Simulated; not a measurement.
```
Hf N
1.0
     4.90964    0.00000    0.00000
     0.00000    0.00000   -4.90964
     0.00000    4.90964    0.00000
Hf N
4 4
Cartesian
  2.4548 0.0000 -2.4548
  0.0000 2.4548 -2.4548
  0.0000 0.0000 0.0000
  2.4548 2.4548 0.0000
  1.2274 1.2274 -3.6822
  3.6822 3.6822 -3.6822
  3.6822 1.2274 -1.2274
  1.2274 3.6822 -1.2274
```

Space group F-43m; a structure from a database of computed crystals, not necessarily the ambient phase.

These are results of Kohn-Sham DFT of a periodic cell, PBE0, built-in PAW, not measurements.

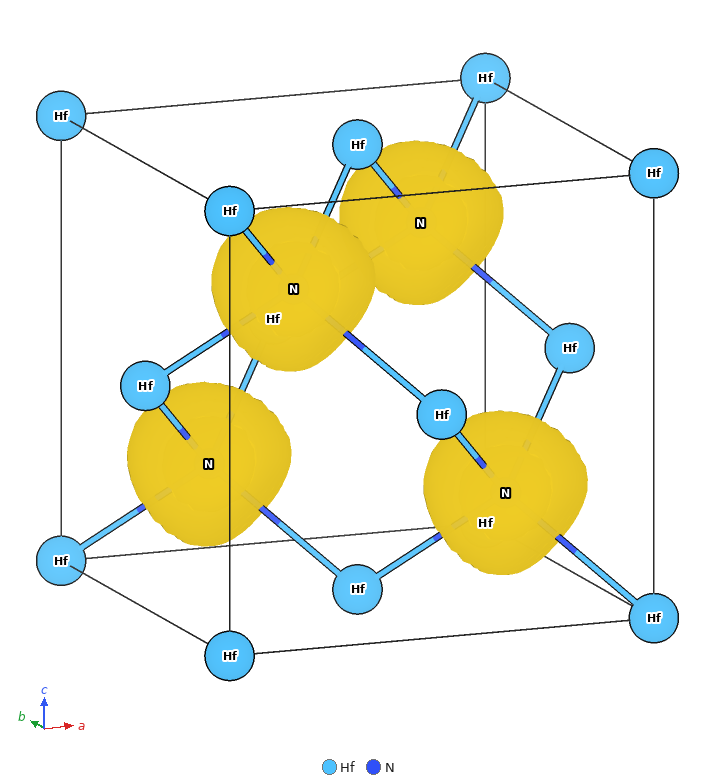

HfN. Isosurface of the electron localisation function at 0.75 (yellow), seen slightly off an axis. Only the valence region is drawn (cores and ρ < 0.01 e/Å³ removed). Sticks mark near contacts.

Question: Identify the bonds, lone pairs and shells in this picture.

Answer: At this value the surface marks out four regions wrapped around N (the valence shell of each), counted in one cell of 8 atoms. Regions shared between cells count once. Profiles from the grid: Hf–N (2.13 Å): the ELF peaks at about 0.80 in the valence shell of N, 0.6 Å from its nucleus, and drops to about 0.20 between the two atoms; no shared electron pair shows on this line.

Question: Does the calculation give a band gap?

Answer: It is gapless in this calculation (a metal or semimetal).

Cost: a run of the PBE0 single point behind this (2 atoms in its input) took 10 s of wall time on 2 threads of Intel Xeon 6975P-C (Granite Rapids), with a peak memory of 0.77 GiB. Command: `dft run input.yaml --threads 2 --pin off --max-ram 5632MiB --backend cpu --events-out ev --progress --plain --runs-dir out`. The host was shared, and the program was a development build.
